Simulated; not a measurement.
# Magnetic state of CoO from several starts, part 2 of 2

Wanted: the moments of CoO and the energy of each order that was tried.

Plane-wave spin-polarised DFT; first run at PBE with U = 3.5 eV on Co d; each input names its own settings.

So far, largest site moment (μB): step 2 (run 1 (ferro +)) 2.60; step 3 (order 2, typed as antiferro q=(0,0,1/2) +−) 2.54.

### Step 4. Start 3: antiferro q=(0,1/2,1/2) +−

Level of this step: PBE with U = 3.5 eV on Co d; plane-wave spin-polarised DFT, collinear, PAW, self-consistent single point; PAW set soft_1.

A self-consistent run from these starting moments shows which magnetic state they lead to.

To compare like with like, the orbital state of the lowest run so far is carried over.

The cell is doubled to 4 atoms to hold this order.

This run holds the same structure in another cell (b 3.014 → 6.029 Å, c 6.029 → 5.221 Å, α 60.0 → 30.0°, β 60.0 → 54.7°).

Contents of input.yaml:

```yaml
crystal:
  lattice:
    - [0.0, 2.1315, 2.1315]
    - [4.263, 0.0, 4.263]
    - [4.263, 2.1315, 2.1315]
  atoms:
    - { symbol: Co, position: [0.0, 0.0, 0.0], spin: 3.0 }
    - { symbol: Co, position: [0.0, 0.5, 0.0], spin: -3.0 }
    - { symbol: O, position: [0.5, 0.0, 0.5] }
    - { symbol: O, position: [0.5, 0.5, 0.5] }
magnetization:
  spin_polarized: true
kpoints:
  mp_grid: { grid: [10, 5, 10] }
hamiltonian:
  xc: pbe
  hubbard:
    occupation_matrices:
      a0_more:
        matrix:
          - [0.9924, 0.0, 0.0, 0.0, -0.0002]
          - [0.0, 0.9974, 0.0003, 0.0003, -0.0003]
          - [0.0, 0.0003, 0.9974, -0.0003, -0.0003]
          - [0.0, 0.0003, -0.0003, 0.9924, 0.0]
          - [-0.0002, -0.0003, -0.0003, 0.0, 0.9972]
      a0_less:
        matrix:
          - [0.1812, -0.0671, -0.0671, 0.0, -0.1284]
          - [-0.0671, 0.6655, -0.2942, -0.1148, 0.3086]
          - [-0.0671, -0.2942, 0.6655, 0.1148, 0.3086]
          - [0.0, -0.1148, 0.1148, 0.1837, 0.0]
          - [-0.1284, 0.3086, 0.3086, 0.0, 0.6373]
    sites:
      - { site: 0, l: d, u_eff: 3.5, starting_ns: [{ spin: up, occupation_matrix: a0_more }, { spin: down, occupation_matrix: a0_less }] }
      - { site: 1, l: d, u_eff: 3.5, starting_ns: [{ spin: up, occupation_matrix: a0_less }, { spin: down, occupation_matrix: a0_more }] }
    projectors: ortho-atomic
  pseudopotentials: { kind: paw, paw: { folder: soft_1 } }
scf:
  occupations: { method: fermi_dirac, width: 0.05 }
  lower_state_search: "off"
checkpoint:
  write: ground.run
  compress: false
  write_wavefunctions: false
  write_every: 100000
```

Launch:

```sh
dft run input.yaml --threads 4 --pin off --max-ram 8192MiB --backend cpu --events-out ev --progress --plain --runs-dir out
```

Numbers of over 12 decimals in the logs are rounded to 6 here.

Log:

```text
[...]
Free energy (F): -11382.714049 eV
[...]
Internal energy: -11382.714049 eV  (E = F + TS)
E sigma→0 (E₀):  -11382.714049 eV
Fermi energy:    14.305829 eV
[...]
--- Specified on-site occupations, and those of the state reported ---
  electrons in the specified blocks: 14.6200 specified, 14.5558 found
[...]
Occupation matrices written to <dir>
[key lines of the parts left out:]
SCF converged after 17 iterations
Magnetization: 0.0000 μB (23.0000 up, 23.0000 down)
```

It took 8.6 s on 4 threads of Arm Neoverse V1, shared host; peak memory 0.68 GiB; 33 s of CPU time.

Site moment by atom:

```
atom  site moment (μB)
 Co1              2.59
 Co2             -2.59
  O3             -0.08
  O4              0.08
```

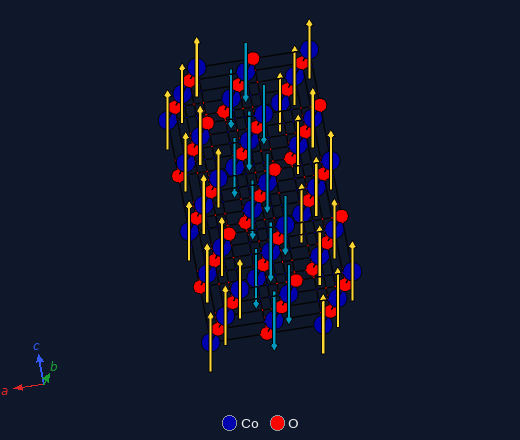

Site moment as arrows, the longest 2.59 μB. Up and down stand for the sign. Arrows give size and sign along the axis of quantisation, drawn up and down the page. The two directions have two colours. 1×2×2 conventional cells are drawn. Some periodic images of atoms are drawn too.

The run ends antiferromagnetic, with moments up to 2.59 μB, 7.71 meV an atom above the first run in free energy.

### Step 5. Start 4: ferro +

An open shell under U can end in several orbital states, so this order is run again from the occupation matrices of the lowest run so far.

Changes to input.yaml since step 4:

```diff
@@ -3,8 +3,6 @@
     - [0.0, 2.1315, 2.1315]
-    - [4.263, 0.0, 4.263]
-    - [4.263, 2.1315, 2.1315]
+    - [2.1315, 0.0, 2.1315]
+    - [2.1315, 2.1315, 0.0]
   atoms:
     - { symbol: Co, position: [0.0, 0.0, 0.0], spin: 3.0 }
-    - { symbol: Co, position: [0.0, 0.5, 0.0], spin: -3.0 }
-    - { symbol: O, position: [0.5, 0.0, 0.5] }
     - { symbol: O, position: [0.5, 0.5, 0.5] }
@@ -13,3 +11,3 @@
 kpoints:
-  mp_grid: { grid: [10, 5, 10] }
+  mp_grid: { grid: [10, 10, 10] }
 hamiltonian:
@@ -34,3 +32,2 @@
       - { site: 0, l: d, u_eff: 3.5, starting_ns: [{ spin: up, occupation_matrix: a0_more }, { spin: down, occupation_matrix: a0_less }] }
-      - { site: 1, l: d, u_eff: 3.5, starting_ns: [{ spin: up, occupation_matrix: a0_less }, { spin: down, occupation_matrix: a0_more }] }
     projectors: ortho-atomic
```

Log:

```text
[...]
Crystal: 2 atoms, lattice volume = 19.368 Å³
Basis set: ecut = 420 eV, 339 PW (Γ)
Bands: 17, of which v1, the nominal top of the filled ones, is band 12 counted from 1 (11 counted from 0)
Symmetry: 4 space group operations
k-points: 282 of 1000
[...]
Starting moments: Σ|m| = 3 μB on 1 of 2 sites
[...]
Free energy (F): -5691.372448 eV
[...]
Internal energy: -5691.372448 eV  (E = F + TS)
E sigma→0 (E₀):  -5691.372448 eV
Entropy (-TS):   -0.000000 eV (-0.000 meV/atom)
Fermi energy:    14.121580 eV
[...]
--- Specified on-site occupations, and those of the state reported ---
  electrons in the specified blocks: 7.3100 specified, 7.2823 found
[...]
Occupation matrices written to <dir>
[key lines of the parts left out:]
SCF converged after 15 iterations
Magnetization: 3.0000 μB (13.0000 up, 10.0000 down)
```

Run time: 5 s. Hardware: 4 threads; peak memory 0.42 GiB; 18 s of CPU time.

The run ends ferromagnetic, with moments up to 2.60 μB.

It ends on the same state as the earlier run of this order.

### Step 6. Ranking

Lowest of the starts tried; no proof of the ground state. Ranking, by row:

```csv
typed order,final state,order kept,energy over the lowest (meV an atom),energy (meV a magnetic atom),largest moment (μB),net moment (μB a cell),atoms
"antiferro q=(0,0,1/2) +-",antiferromagnetic,yes,0,0,2.537,0,4
ferro +,ferromagnetic,yes,42.63,85.25,2.602,3,2
"antiferro q=(0,1/2,1/2) +-",antiferromagnetic,yes,50.34,100.7,2.595,0,4
```

### Step 7. Check by the couplings

Couplings from a run on the lowest state (constrained moments), the nearest shells, then any above a tenth of the largest J:

| pair | distance (Å) | mean J (meV) | range within the shell (meV) |
| --- | --- | --- | --- |
| Co–Co | 3.01 | 0.943 | 1.7 |
| Co–Co | 4.26 | -7.04 | 0.098 |
| Co–Co | 5.22 | 0.0119 | 0.042 |
| Co–Co | 6.03 | -0.116 | 0.0086 |
| Co–Co | 6.74 | -0.0366 | 0.050 |
| Co–Co | 7.38 | -0.00351 | 0 |
| Co–Co | 7.98 | -0.00111 | 0 |
| Co–Co | 8.53 | 0.134 | 0 |

With E = −Σ J e·e over ordered pairs, summed pair by pair out to 9.04 Å, the orders cost (meV a magnetic atom):

```csv
typed order,self-consistent,from the couplings
"antiferro q=(0,0,1/2) +-",0.0,0.0
ferro +,85.3,73.6
"antiferro q=(0,1/2,1/2) +-",100.7,88.0
```

### Step 8. What came out

- lowest state found: antiferromagnetic (typed antiferro q=(0,0,1/2) +−)
- largest site moment in that state: 2.54 μB
- net moment a cell in that state: 0 μB
- next state: ferromagnetic, 85.3 meV a magnetic atom higher

Of the runs that finished, the antiferromagnetic state from the start «antiferro q=(0,0,1/2) +−» lies lowest, with moments up to 2.54 μB, 85 meV a magnetic atom below the next, a ferromagnetic state. The moments on Co change by no more than 3 % between the orders, so they keep their size. A coupling run on the lowest state with moments reads a negative rotation (-15 meV a cell at q = (-0.50, -0.50, 0.00) of its cell, a point of a coarse mesh), so another order, collinear or not, may lie lower; for orders in the ranking the self-consistent energies outweigh this reading. The couplings rank the orders as the self-consistent runs do; the largest miss is 12.7 meV, on an order at 101 meV.

To bear in mind: Only 3 distinct end states were reached, which is no proof of the ground state: further patterns and wavevectors are not in the ranking. The cell is a database entry; whether it is the phase that this substance takes at low temperature was not checked, so the results belong to this structure alone. The program's own search for lower states was off in the run that this rests on.

[Logs and program files are shortened in this print: banners, set-up blocks, solver, clock and traceback lines can be left out without a mark of their own.]

[Logs are printed without paths, hosts, clocks, repeated set-up lines and the standing remarks that a program may print on its own settings, such as how far it seeks lower states.]

[Hosts, paths, dates, database ids (printed as entryN), source tags and the programs' standing remarks are cut or masked in the printed files.]

[Where a cell is said to come from a database of computed structures, the database is the Materials Project.]
